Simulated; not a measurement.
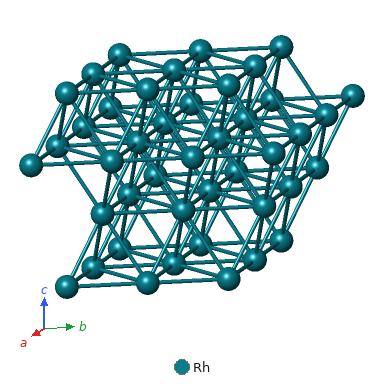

System: N on a slab of content Rh. The picture shows the clean slab (repeated in the plane, vacuum cut away).

Starting cell:
```
CELL_PARAMETERS angstrom
2.67290 0.00000 0.00000
-1.33640 2.31480 0.00000
0.00000 0.00000 23.54710
ATOMIC_POSITIONS crystal
Rh 0.66667 0.33333 0.36098
Rh 0.33333 0.66667 0.45366
Rh 0.00000 0.00000 0.54456
Rh 0.66667 0.33333 0.63579
```

Calculation: adsorption at several starting sites on a slab cut from the named crystal, one adsorbate a surface cell, the lower planes held, the adsorption energy counts from the clean slab and the free, spin-polarised adsorbate, negative where bound, plane waves with PAW datasets, Γ-centred k mesh. Level: PBEsol, no spin polarisation.

```tsv
setting	value
crystal formula	Rh
crystal space group number	225
Miller index h	1
Miller index k	1
Miller index l	1
top plane	Rh
bottom plane	Rh
planes	4
surface cell	(1, 1)
slab thickness as cut	6.55 Å
vacuum	17 Å
surface area	6.187 Å²
wave cutoff	420 eV
k mesh	12×12×1
occupations	Gaussian
smearing width	0.1 eV
boundary	dipole corrected
adsorbate	N
```

Sites are named by a rule of distances and placed in fractions of the cell vectors a and b; the slab's top layers relax too; key: 1 = top site at (0.67, 0.33); 2 = hollow site at (0.33, 0.67); 3 = bridge site at (0.17, 0.83).

Predict the adsorption energy of each starting site.

The adsorbate slid sideways from no. 3 (by 0.8 Å). Among these starts the lowest are no. 2 and no. 3, which are equal within what the calculation resolves; no. 1 is 0.976 eV higher.

```
starting site  adsorption energy (eV)  height over highest slab atom (Å)  lateral move (Å)  dipole change (e Å)
        no. 1                  -3.583                              1.675              0.00               -0.057
        no. 2                  -4.559                              1.201              0.00               -0.077
        no. 3                  -4.559                              1.201              0.76               -0.077
```

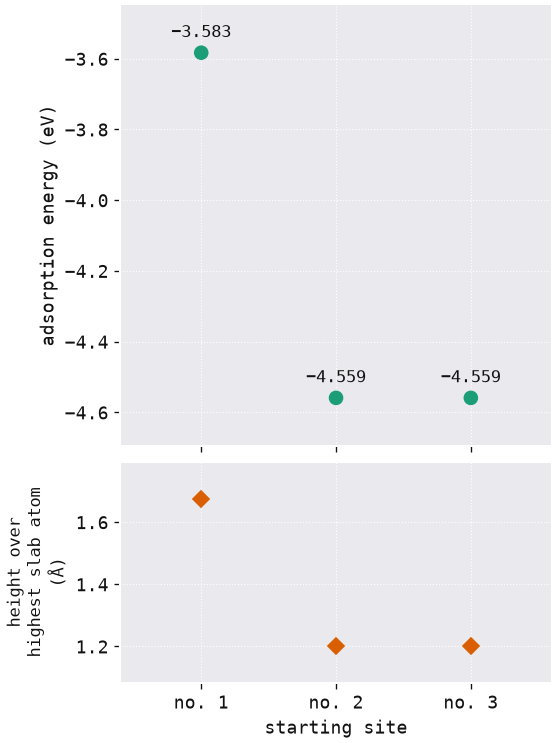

Note: no spin polarisation, a magnetic state may lie lower; xc potential rough in thin density.

Cost: 4 timed runs behind this (PBEsol relaxation; inputs of 4 to 5 atoms) took 25 s to 2.5 min of wall time each, on 2 threads of Arm Neoverse V1 or Intel Xeon Platinum 8375C (Ice Lake). Launch command: `dft run input.yaml --threads 2 --pin off --max-ram 5120MiB --backend cpu --events-out ev --progress --plain --runs-dir out`. The hosts were shared, so the times are rough. The program was a development build.
